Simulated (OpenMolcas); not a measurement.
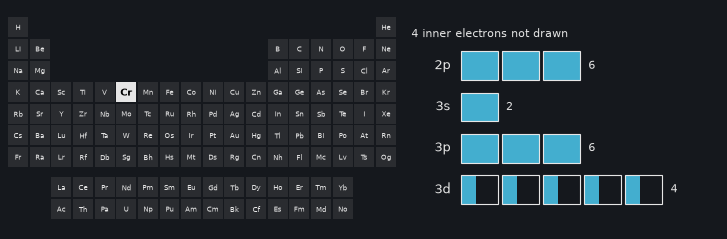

Left, the place of chromium in the periodic table; right, the outer shells of the leading configuration of the lowest level: a box for each of the 2l + 1 orbitals, shaded by the share of the shell that is filled, with the electron count at the right.

## Run report: Cr²⁺, multiconfigurational calculation (part 1 of 2)

System: Cr²⁺, among 6 point charges of −2 e at 1.79 Å, octahedron (Oh), whose field is part of the energies.
Method: state-averaged CASSCF, active space 4 electrons in the shell 3d, basis ANO-RCC-VDZP, DKH2 scalar Hamiltonian, spin-orbit coupling by RASSI with atomic mean-field integrals (OpenMolcas).

Input file:
```
&GATEWAY
Coord
1

Cr 0.0 0.0 0.0
Basis=ANO-RCC-VDZP
Group=XYZ
NoMove
AngMom=0.0 0.0 0.0
AMFI
XField
3 Angstrom 0
1.790000 0.000000 0.000000 -2.000000
0.000000 1.790000 0.000000 -2.000000
0.000000 0.000000 1.790000 -2.000000
&SEWARD
&RASSCF
FileOrb=start.orb
Symmetry=1
Spin=5
nActEl=4 0 0
Inactive=3 6
Ras2=5 0
CIRoot=5 5 1
SDav=5
CIMx=300
Iter=120 100
PrWF=0.3
OrbListing=Nothing
MaxOrb=0
>>> COPY $Project.JobIph JOB001
&RASSCF
FileOrb=start.orb
Symmetry=1
Spin=3
nActEl=4 0 0
Inactive=3 6
Ras2=5 0
CIRoot=45 45 1
SDav=45
CIMx=300
Iter=120 100
PrWF=0.3
OrbListing=Nothing
MaxOrb=0
>>> COPY $Project.JobIph JOB002
&RASSCF
FileOrb=start.orb
Symmetry=1
Spin=1
nActEl=4 0 0
Inactive=3 6
Ras2=5 0
CIRoot=50 50 1
SDav=50
CIMx=300
Iter=120 100
PrWF=0.3
OrbListing=Nothing
MaxOrb=0
>>> COPY $Project.JobIph JOB003
&RASSI
NrOfJobIphs=3 5 45 50
1 2 3 4 5
1 2 3 4 5 6 7 8 9 10 11 12 13 14 15 16 17 18 19 20 21 22 23 24 25 26 27
28 29 30 31 32 33 34 35 36 37 38 39 40 41 42 43 44 45
1 2 3 4 5 6 7 8 9 10 11 12 13 14 15 16 17 18 19 20 21 22 23 24 25 26 27
28 29 30 31 32 33 34 35 36 37 38 39 40 41 42 43 44 45 46 47 48 49 50
IphNames
JOB001
JOB002
JOB003
EJob
SpinOrbit
DIPRint=1.0
SOCoupling=1000.0
Subsets=2
Property=9
'ANGMOM' 1 'ANGMOM' 2 'ANGMOM' 3 'MLTPL  1' 1 'MLTPL  1' 2 'MLTPL  1' 3
'AMFI' 1 'AMFI' 2 'AMFI' 3
SOProperty=3
'ANGMOM' 1 'ANGMOM' 2 'ANGMOM' 3
```

The file start.orb holds starting orbitals from an earlier step. A driver script formed the levels outside the program, from RASSI's spin-orbit matrix and the active-space energies, averaged over the components of each term or state.

Run as:
```bash
OMP_NUM_THREADS=1 MOLCAS_MEM=1689 MOLCAS_PROJECT=a pymolcas a.inp > a.log  # once for each step of the input, in one work folder
```

The program's output (extracts):
```
--- SEWARD ---
Basis set label: CR.ANO-RCC...5S4P2D1F.

      Electronic valence basis set:
      ------------------
      Associated Effective Charge  24.000000 au
      Associated Actual Charge     24.000000 au
      Nuclear Model: Point charge

      Shell  nPrim  nBasis  Cartesian Spherical Contaminant
         s      21       5        X
         p      15       4        X
         d      10       2                 X
         f       6       1                 X
                  Relativistic Douglas-Kroll-Hess integrals:
                    - DKH order of Hamiltonian: 2
                    - DKH order of Properties : 0
                  Atomic mean-field integrals
--- RASSCF ---
Wave function specifications:
      -----------------------------

      Number of closed shell electrons          18
      Number of electrons in active shells       4
      Max number of holes in RAS1 space          0
      Max nr of electrons in RAS3 space          0
      Number of inactive orbitals                9
      Number of active orbitals                  5
      Number of secondary orbitals              20
      Spin quantum number                      2.0
      State symmetry                             1
Orbital specifications:
      -----------------------

      Symmetry species                           1   2
                                                ag  au
      Frozen orbitals                            0   0
      Inactive orbitals                          3   6
      Active orbitals                            5   0
      RAS1 orbitals                              0   0
      RAS2 orbitals                              5   0
      RAS3 orbitals                              0   0
      Secondary orbitals                         7  13
      Deleted orbitals                           0   0
      Number of basis functions                 15  19
      Number of CSFs                             5
      Number of root(s) required                 5
      Iter CI   SX   CI       RASSCF       Energy    max ROT     max BLB   max BLB  Level Ln srch  Step   QN
          iter iter root      energy       change     param      element    value   shift minimum  type update
 Nr of preliminary CI iterations:   1
      Total energies have been shifted. Add                -1000.00 au
        1   1    6    0   -55.93170067    0.00E+00  -1.13E-01*   4  10 2 -1.70E-01*  0.60   0.00    SX    NO
        2   1    6    0   -55.98551485   -5.38E-02*  2.61E-02    5  11 2  9.63E-02*  0.73   0.00    SX    NO
        3   1    6    0   -55.99204796   -6.53E-03* -1.58E-02    8  15 1  2.30E-02*  0.69   0.00    SX    NO
        4   1    6    0   -55.99300668   -9.59E-04*  4.15E-03    6  12 2  7.62E-03*  0.71   0.00    SX    NO
        5   1    5    0   -55.99319132   -1.85E-04* -5.01E-03    6  13 1  4.06E-03*  0.70   1.52    QN   YES
        6   1    5    0   -55.99324499   -5.37E-05*  2.25E-04    5  11 2 -5.93E-04*  0.70   1.02    QN   YES
        7   1    5    0   -55.99324538   -3.90E-07*  1.25E-04    4  10 2 -2.22E-04*  0.70   1.55    LS   YES
        8   1    4    0   -55.99324544   -5.67E-08*  7.46E-05    8  15 1 -6.89E-05   0.70   1.00    QN   YES
        9   1    4    0   -55.99324545   -1.28E-08*  7.31E-06    6   9 2  1.43E-05   0.70   1.11    QN   YES
       10   1    3    0   -55.99324545   -2.79E-10  -1.01E-06    6   9 2  4.07E-06   0.70   1.19    QN   YES
      Convergence after 10 iterations
       11   1    3    0   -55.99324545   -1.64E-11  -1.01E-06    4   7 2  5.13E-07   0.70   1.19    QN   YES
      Natural orbitals and occupation numbers for root  1
      sym 1:   0.000000   1.000000   1.000000   1.000000   1.000000
      Natural orbitals and occupation numbers for root  2
      sym 1:   1.000000   1.000000  -0.000000   1.000000   1.000000
      Natural orbitals and occupation numbers for root  3
      sym 1:   0.000000   1.000000   1.000000   1.000000   1.000000
::    RASSCF root number  1 Total energy:  -1056.02585630
::    RASSCF root number  2 Total energy:  -1056.02585630
::    RASSCF root number  3 Total energy:  -1055.97150488
::    RASSCF root number  4 Total energy:  -1055.97150488
::    RASSCF root number  5 Total energy:  -1055.97150488
--- RASSCF ---
Wave function specifications:
      -----------------------------

      Number of closed shell electrons          18
      Number of electrons in active shells       4
      Max number of holes in RAS1 space          0
      Max nr of electrons in RAS3 space          0
      Number of inactive orbitals                9
      Number of active orbitals                  5
      Number of secondary orbitals              20
      Spin quantum number                      1.0
      State symmetry                             1
Orbital specifications:
      -----------------------

      Symmetry species                           1   2
                                                ag  au
      Frozen orbitals                            0   0
      Inactive orbitals                          3   6
      Active orbitals                            5   0
      RAS1 orbitals                              0   0
      RAS2 orbitals                              5   0
      RAS3 orbitals                              0   0
      Secondary orbitals                         7  13
      Deleted orbitals                           0   0
      Number of basis functions                 15  19
      Number of CSFs                            45
      Number of root(s) required                45
      Iter CI   SX   CI       RASSCF       Energy    max ROT     max BLB   max BLB  Level Ln srch  Step   QN
          iter iter root      energy       change     param      element    value   shift minimum  type update
 Nr of preliminary CI iterations:   1
      Total energies have been shifted. Add                -1000.00 au
        1   1    4    0   -55.86022844    0.00E+00   1.37E-02    6  13 1 -1.99E-02*  0.68   0.00    SX    NO
        2   1    6    0   -55.86142596   -1.20E-03* -1.54E-03    4  12 2 -1.60E-02*  0.67   0.00    SX    NO
        3   1    5    0   -55.86157690   -1.51E-04* -1.66E-03    6  13 1 -2.40E-03*  0.67   0.00    SX    NO
        4   1    5    0   -55.86159730   -2.04E-05*  2.99E-04    4  12 2 -1.82E-03*  0.67   0.00    SX    NO
        5   1    5    0   -55.86160018   -2.87E-06* -3.31E-04    6  13 1 -3.10E-04*  0.67   1.37    QN   YES
        6   1    4    0   -55.86160066   -4.86E-07* -2.12E-05    6  13 1  2.87E-05   0.67   0.95    QN   YES
        7   1    3    0   -55.86160067   -2.60E-09  -1.45E-06    4  12 2  6.42E-06   0.67   1.03    QN   YES
      Convergence after  7 iterations
        8   1    3    0   -55.86160067   -5.39E-11  -1.45E-06    4   9 2  1.68E-06   0.67   1.03    QN   YES
      Natural orbitals and occupation numbers for root  1
      sym 1:   0.021559   1.917998   0.060544   1.000362   0.999537
      Natural orbitals and occupation numbers for root  2
      sym 1:   0.054841   1.926559   0.019808   0.990722   1.008070
      Natural orbitals and occupation numbers for root  3
      sym 1:   0.054215   0.991270   0.020031   1.926998   1.007485
::    RASSCF root number  1 Total energy:  -1055.98183532
::    RASSCF root number  2 Total energy:  -1055.98183532
::    RASSCF root number  3 Total energy:  -1055.98183532
::    RASSCF root number  4 Total energy:  -1055.93781096
::    RASSCF root number  5 Total energy:  -1055.93781096
::    RASSCF root number  6 Total energy:  -1055.93779023
::    RASSCF root number  7 Total energy:  -1055.93779023
::    RASSCF root number  8 Total energy:  -1055.93779023
::    RASSCF root number  9 Total energy:  -1055.93398289
::    RASSCF root number 10 Total energy:  -1055.93398289
::    RASSCF root number 11 Total energy:  -1055.93398289
::    RASSCF root number 12 Total energy:  -1055.92366060
::    RASSCF root number 13 Total energy:  -1055.92277896
::    RASSCF root number 14 Total energy:  -1055.90362053
::    RASSCF root number 15 Total energy:  -1055.90362053
::    RASSCF root number 16 Total energy:  -1055.89151211
::    RASSCF root number 17 Total energy:  -1055.89151211
::    RASSCF root number 18 Total energy:  -1055.89151211
::    RASSCF root number 19 Total energy:  -1055.88137077
::    RASSCF root number 20 Total energy:  -1055.88137077
::    RASSCF root number 21 Total energy:  -1055.88137077
::    RASSCF root number 22 Total energy:  -1055.87210928
::    RASSCF root number 23 Total energy:  -1055.87210928
::    RASSCF root number 24 Total energy:  -1055.87210928
::    RASSCF root number 25 Total energy:  -1055.85693824
::    RASSCF root number 26 Total energy:  -1055.85693824
::    RASSCF root number 27 Total energy:  -1055.85434552
::    RASSCF root number 28 Total energy:  -1055.85434552
::    RASSCF root number 29 Total energy:  -1055.85434552
::    RASSCF root number 30 Total energy:  -1055.84497229
--- RASSCF ---
Wave function specifications:
      -----------------------------

      Number of closed shell electrons          18
      Number of electrons in active shells       4
      Max number of holes in RAS1 space          0
      Max nr of electrons in RAS3 space          0
      Number of inactive orbitals                9
      Number of active orbitals                  5
      Number of secondary orbitals              20
      Spin quantum number                      0.0
      State symmetry                             1
Orbital specifications:
      -----------------------

      Symmetry species                           1   2
                                                ag  au
      Frozen orbitals                            0   0
      Inactive orbitals                          3   6
      Active orbitals                            5   0
      RAS1 orbitals                              0   0
      RAS2 orbitals                              5   0
      RAS3 orbitals                              0   0
      Secondary orbitals                         7  13
      Deleted orbitals                           0   0
      Number of basis functions                 15  19
      Number of CSFs                            50
      Number of root(s) required                50
      Iter CI   SX   CI       RASSCF       Energy    max ROT     max BLB   max BLB  Level Ln srch  Step   QN
          iter iter root      energy       change     param      element    value   shift minimum  type update
 Nr of preliminary CI iterations:   1
      Total energies have been shifted. Add                -1000.00 au
        1   1    3    0   -55.79645462    0.00E+00   5.51E-03    6  13 1 -7.96E-03*  0.66   0.00    SX    NO
        2   1    6    0   -55.79674353   -2.89E-04*  7.77E-04    6  10 2 -8.02E-03*  0.65   0.00    SX    NO
        3   1    5    0   -55.79677973   -3.62E-05*  6.82E-04    6  13 1 -9.84E-04*  0.65   0.00    SX    NO
        4   1    5    0   -55.79678451   -4.78E-06*  1.05E-04    6  10 2 -9.17E-04*  0.65   0.00    SX    NO
        5   1    5    0   -55.79678516   -6.50E-07* -1.27E-04    6  13 1 -1.28E-04*  0.65   1.26    QN   YES
        6   1    4    0   -55.79678526   -1.05E-07*  2.75E-06    6   7 2  9.29E-06   0.65   0.98    QN   YES
        7   1    3    0   -55.79678526   -1.52E-10   6.79E-07    6   7 2  2.66E-06   0.65   1.21    QN   YES
      Convergence after  7 iterations
        8   1    3    0   -55.79678526   -1.34E-11   6.79E-07    6  10 2  3.62E-07   0.65   1.21    QN   YES
      Natural orbitals and occupation numbers for root  1
      sym 1:   1.490001   0.067072   0.680057   0.047076   1.715794
      Natural orbitals and occupation numbers for root  2
      sym 1:   1.055129   1.890815   0.943822   0.020968   0.089266
      Natural orbitals and occupation numbers for root  3
      sym 1:   0.036303   1.836040   0.084075   1.250398   0.793184
::    RASSCF root number  1 Total energy:  -1055.93848350
::    RASSCF root number  2 Total energy:  -1055.93848350
::    RASSCF root number  3 Total energy:  -1055.93848350
::    RASSCF root number  4 Total energy:  -1055.93295641
::    RASSCF root number  5 Total energy:  -1055.93295641
::    RASSCF root number  6 Total energy:  -1055.90947708
::    RASSCF root number  7 Total energy:  -1055.89532566
::    RASSCF root number  8 Total energy:  -1055.89532566
::    RASSCF root number  9 Total energy:  -1055.89532566
::    RASSCF root number 10 Total energy:  -1055.89511301
::    RASSCF root number 11 Total energy:  -1055.88701997
::    RASSCF root number 12 Total energy:  -1055.88701997
::    RASSCF root number 13 Total energy:  -1055.88701997
::    RASSCF root number 14 Total energy:  -1055.86948105
::    RASSCF root number 15 Total energy:  -1055.86948105
::    RASSCF root number 16 Total energy:  -1055.84028508
::    RASSCF root number 17 Total energy:  -1055.84028508
::    RASSCF root number 18 Total energy:  -1055.84028508
::    RASSCF root number 19 Total energy:  -1055.83180112
::    RASSCF root number 20 Total energy:  -1055.83180112
::    RASSCF root number 21 Total energy:  -1055.83033946
::    RASSCF root number 22 Total energy:  -1055.81564376
::    RASSCF root number 23 Total energy:  -1055.81564376
::    RASSCF root number 24 Total energy:  -1055.81564376
::    RASSCF root number 25 Total energy:  -1055.81371083
::    RASSCF root number 26 Total energy:  -1055.81371083
::    RASSCF root number 27 Total energy:  -1055.81371083
::    RASSCF root number 28 Total energy:  -1055.80075756
::    RASSCF root number 29 Total energy:  -1055.78525895
::    RASSCF root number 30 Total energy:  -1055.78525895
```

(Continued in part 2.) Outcome of the run: converged.

Cost: the OpenMolcas run behind this took 25 s (wall time) on one thread of Arm Neoverse V1. The host was shared with other jobs, which can slow a run.
